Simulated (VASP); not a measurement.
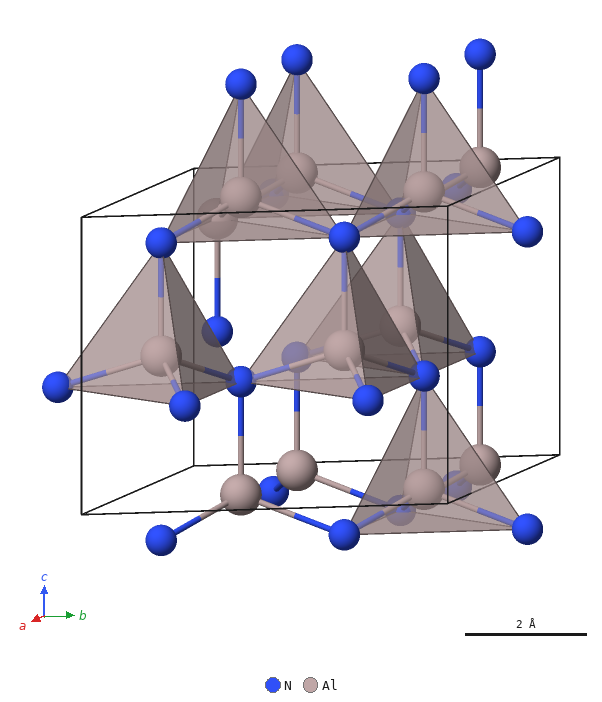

**Figure 1.** The structure (polyhedral view of the cell of the calculation, seen slightly off an axis; polyhedra are completed across the faces of the cell). An atom can appear more than once, as a periodic image.

## Single-point calculation, with input and output: AlN (part 1 of 2)

- system: AlN (defect cell, 16 atoms in the cell)
- method: Kohn-Sham DFT of a periodic cell, LDA, VASP PAW LDA potentials, recommended, no spin polarisation (VASP 6.6.1)

The structure derives from an entry of the Crystallography Open Database. It belongs to a series of runs on one base structure; here: grid = ENCUT=600 dk=0.45 cell=2x2x1 ISMEAR=0 SIGMA=0.05 LREAL=Auto EDIFF=1e-06.

INCAR:
```
SYSTEM = AlN
PREC = Accurate
ENCUT = 600
EDIFF = 1E-6
ISMEAR = 0
SIGMA = 0.05
LREAL = Auto
LASPH = .TRUE.
NELM = 120
ALGO = Fast
ISIF = 2
LWAVE = .FALSE.
LCHARG = .FALSE.
NBANDS = 40
```

KPOINTS:
```
Automatic mesh
0
G
  3 3 3
  0 0 0
```

POSCAR:
```
AlN
1.0
    6.2260000000      0.0000000000      0.0000000000
   -3.1130000000      5.3918741640      0.0000000000
    0.0000000000      0.0000000000      4.9810000000
N Al
8 8
Direct
    0.3333333334      0.1666666666      0.5000000000
    0.3333333334      0.6666666666      0.8800000000
    0.8333333333      0.1666666666      0.8800000000
    0.8333333333      0.6666666666      0.8800000000
    0.1666666666      0.3333333334      0.3800000000
    0.1666666666      0.8333333333      0.3800000000
    0.6666666666      0.3333333334      0.3800000000
    0.6666666666      0.8333333333      0.3800000000
    0.3333333334      0.6666666666      0.5000000000
    0.8333333333      0.1666666666      0.5000000000
    0.8333333333      0.6666666666      0.5000000000
    0.1666666666      0.3333333334      0.0000000000
    0.1666666666      0.8333333333      0.0000000000
    0.6666666666      0.3333333334      0.0000000000
    0.6666666666      0.8333333333      0.0000000000
    0.3333333334      0.1666666666      0.8800000000
```

Hardware: 1 thread of Intel Xeon (Sapphire Rapids), 176 GiB of memory available, shared host.

Run as:
```bash
cat potpaw_LDA.64/N/POTCAR potpaw_LDA.64/Al/POTCAR > POTCAR
mpirun -np 1 vasp_std > vasp.out
```

OSZICAR:
```
N       E                     dE             d eps       ncg     rms          rms(c)
DAV:   1     0.297394130224E+03    0.29739E+03   -0.32943E+04   560   0.163E+03
DAV:   2    -0.953493863845E+02   -0.39274E+03   -0.37443E+03   712   0.276E+02
DAV:   3    -0.123030532578E+03   -0.27681E+02   -0.27199E+02   672   0.790E+01
DAV:   4    -0.123556264957E+03   -0.52573E+00   -0.52252E+00   672   0.115E+01
DAV:   5    -0.123569146215E+03   -0.12881E-01   -0.12875E-01   672   0.167E+00    0.223E+01
RMM:   6    -0.110952249994E+03    0.12617E+02   -0.64824E+01   597   0.302E+01    0.119E+01
RMM:   7    -0.109257662883E+03    0.16946E+01   -0.95420E+00   595   0.122E+01    0.619E+00
RMM:   8    -0.109010540384E+03    0.24712E+00   -0.17496E+00   627   0.512E+00    0.375E+00
RMM:   9    -0.108909584800E+03    0.10096E+00   -0.60907E-01   649   0.299E+00    0.110E+00
RMM:  10    -0.108900648805E+03    0.89360E-02   -0.85045E-02   652   0.131E+00    0.402E-01
RMM:  11    -0.108899389393E+03    0.12594E-02   -0.41801E-02   657   0.742E-01    0.282E-01
RMM:  12    -0.108899166479E+03    0.22291E-03   -0.61356E-03   645   0.340E-01    0.172E-01
RMM:  13    -0.108899417739E+03   -0.25126E-03   -0.24374E-03   669   0.199E-01    0.881E-02
RMM:  14    -0.108899342119E+03    0.75619E-04   -0.10698E-03   649   0.122E-01    0.501E-02
RMM:  15    -0.108899321962E+03    0.20157E-04   -0.21826E-04   698   0.506E-02    0.266E-02
RMM:  16    -0.108899315130E+03    0.68326E-05   -0.32210E-05   662   0.229E-02    0.180E-02
RMM:  17    -0.108899314639E+03    0.49024E-06   -0.71147E-06   567   0.107E-02
   1 F= -.10889931E+03 E0= -.10889424E+03  d E =-.101562E-01
```

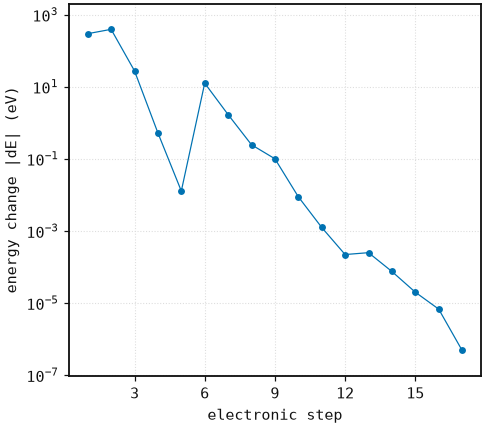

**Figure 2.** Convergence of the self-consistent field: energy change |dE| against the electronic step. It takes 17 electronic steps. The density is held fixed in the first few steps, and dE rises again when its update begins.

Parts of OUTCAR:
```
SYSTEM = AlN
   PREC = Accurate
   ENCUT = 600
   EDIFF = 1E-6
   ISMEAR = 0
   LREAL = Auto
   LASPH = .TRUE.
   NELM = 120
   ISIF = 2

 Found      7 irreducible k-points:

 Following reciprocal coordinates:
            Coordinates               Weight
  0.000000  0.000000  0.000000      1.000000
  0.333333  0.000000  0.000000      6.000000
  0.333333  0.333333  0.000000      2.000000
  0.000000  0.000000  0.333333      2.000000
  0.333333  0.000000  0.333333      6.000000
  0.000000  0.333333  0.333333      6.000000
   k-points           NKPTS =      7   k-points in BZ     NKDIM =      7   number of bands    NBANDS=     40
   number of dos      NEDOS =    301   number of ions     NIONS =     16
   total plane-waves  NPLWV = 100000
   dimension x,y,z NGX =    50 NGY =   50 NGZ =   40
   dimension x,y,z NGXF=   100 NGYF=  100 NGZF=   80
   ions per type =               8   8
   NGX,Y,Z   is equivalent  to a cutoff of  13.35, 13.35, 13.35 a.u.
   NGXF,Y,Z  is equivalent  to a cutoff of  26.70, 26.70, 26.70 a.u.
 SYSTEM =  AlN
   PREC   = accura    normal or accurate (medium, high low for compatibility)
   ISTART =      0    job   : 0-new  1-cont  2-samecut
   ICHARG =      2    charge: 1-file 2-atom 10-const
   ISPIN  =      1    spin polarized calculation?
   LNONCOLLINEAR =      F non collinear calculations
   LSORBIT =      F    spin-orbit coupling
   LASPH  =      T    aspherical Exc in radial PAW
   ENCUT  =  600.0 eV  44.10 Ry    6.64 a.u.  12.43 12.43  9.95*2*pi/ulx,y,z
   NELM   =    120;   NELMIN=  2; NELMDL= -5     # of ELM steps
   EDIFF  = 0.1E-05   stopping-criterion for ELM
   LREAL  =      T    real-space projection
   EDIFFG = 0.1E-04   stopping-criterion for IOM
   NSW    =      0    number of steps for IOM
   IBRION =     -1    ionic relax: 0-MD 1-quasi-New 2-CG
   NFREE  =      0    steps in history (QN), initial steepest desc. (CG)
   ISIF   =      2    stress and relaxation
   ISYM   =      2    0-nonsym 1-usesym 2-fastsym
   POTIM  = 0.5000    time-step for ionic-motion
   TEBEG  =    0.0;   TEEND  =   0.0 temperature during run
   PSTRESS=    0.0 pullay stress
   NELECT =      64.0000    total number of electrons
   NUPDOWN=      -1.0000    fix difference up-down
   EMIN   =  10.00;   EMAX   =-10.00  energy-range for DOS
   EFERMI =   0.00;   METHOD = LEGACY
   ISMEAR =     0;   SIGMA  =   0.05  broadening in eV -4-tet -1-fermi 0-gaus
   EFERMI_NEDOS =   21; number of points for ismear=-14 and -15
   IALGO  =     68    algorithm
   IMIX   =      4    mixing-type and parameters
     AMIX     =   0.40;   BMIX     =  1.00
     AMIX_MAG =   1.60;   BMIX_MAG =  1.00
  volume/ion in A,a.u.               =      10.45        70.52
  Fermi-wavevector in a.u.,A,eV,Ry     =   1.188629  2.246183 19.222843  1.412839
  Thomas-Fermi vector in A             =   2.324754
   LORBIT       =      0    0 simple, 1 ext, 2 COOP (PROOUT), +10 PAW based schemes
   GGA     = CA    functional components
   LHFCALC =     F    Hartree Fock is set to
   AEXX    =    0.0000 exact exchange contribution
   IVDW    =     0    specifies the selected vdW correction
   LEPSILON=     F    determine dielectric tensor
   LRPA    =     F    only Hartree local field effects (RPA)
 non-spin polarized calculation
 RMM-DIIS sequential band-by-band and
 Gauss-broadening in eV      SIGMA  =   0.05
  energy-cutoff  :      600.00
  volume of cell :      167.21
 maximum number of plane-waves:      5611
 NGX is ok and might be reduce to    50
   NGX = 25   NGY = 25   NGZ = 19

 number of electron      63.9999999 magnetization

 Free energy of the ion-electron system (eV)
  ---------------------------------------------------
  ext. energy  EPLUGINS =         0.00000000
  ---------------------------------------------------
  free energy    TOTEN  =      -108.89931464 eV

  energy without entropy =     -108.88915842  energy(sigma->0) =     -108.89423653

 E-fermi :   7.8034     XC(G=0): -11.3031     alpha+bet :-15.8758

 val. band max:        7.7977964994   @ k =   0.0000   0.3333   0.3333
 cond. band min:       7.8671435489   @ k =   0.3333   0.0000   0.3333
 fundamental gap:      0.0693470495
 Fermi energy:         7.8034031255

 k-point     1 :       0.0000    0.0000    0.0000
  band No.  band energies     occupation
      1      -9.5998      2.00000
      2      -7.9192      2.00000
      3      -7.2392      2.00000
      4      -7.2392      2.00000
      5      -6.6839      2.00000
      6      -6.5170      2.00000
      7      -6.5170      2.00000
      8      -5.2259      2.00000
      9      -0.2385      2.00000
     10       0.4091      2.00000
     11       0.4091      2.00000
     12       0.7768      2.00000
     13       1.3481      2.00000
     14       1.6896      2.00000
     15       1.6896      2.00000
     16       2.0260      2.00000
     17       2.3147      2.00000
     18       2.3147      2.00000
     19       3.1446      2.00000
     20       3.1446      2.00000
     21       3.6636      2.00000
     22       3.8297      2.00000
     23       3.9875      2.00000
     24       3.9875      2.00000
     25       4.7026      2.00000
     26       4.7026      2.00000
     27       5.0578      2.00000
     28       5.4835      2.00000
     29       5.4835      2.00000
     30       5.9049      2.00000
     31       6.7440      2.00000
     32       8.3773      0.00000
     33       8.3773      0.00000
     34       9.4378      0.00000
     35       9.4378      0.00000
     36      10.7111      0.00000
     37      10.7111      0.00000
     38      10.8884      0.00000
     39      11.5783      0.00000
     40      12.0970      0.00000

 k-point     2 :       0.3333    0.0000    0.0000
  band No.  band energies     occupation
      1      -9.3197      2.00000
      2      -8.2529      2.00000
      3      -7.5702      2.00000
      4      -7.3175      2.00000
      5      -6.6860      2.00000
      6      -6.4505      2.00000
      7      -6.4480      2.00000
      8      -4.8685      2.00000
      9      -0.1354      2.00000
     10       0.4019      2.00000
     11       0.9071      2.00000
     12       0.9164      2.00000
     13       1.4026      2.00000
     14       1.5569      2.00000
     15       1.9823      2.00000
     16       2.1706      2.00000
     17       2.1963      2.00000
     18       2.6669      2.00000
     19       2.7179      2.00000
     20       3.1643      2.00000
     21       3.4349      2.00000
     22       3.5815      2.00000
     23       4.0944      2.00000
     24       4.1782      2.00000
     25       4.3694      2.00000
     26       4.4561      2.00000
     27       4.6316      2.00000
     28       4.8332      2.00000
     29       5.4200      2.00000
     30       5.7322      2.00000
     31       6.7759      2.00000
     32       7.7578      1.80259
     33       7.9959      0.00000
     34       9.0524      0.00000
     35       9.5076      0.00000
     36      11.3109      0.00000
     37      11.8226      0.00000
     38      11.9207      0.00000
     39      12.1820      0.00000
     40      12.6191      0.00000
```
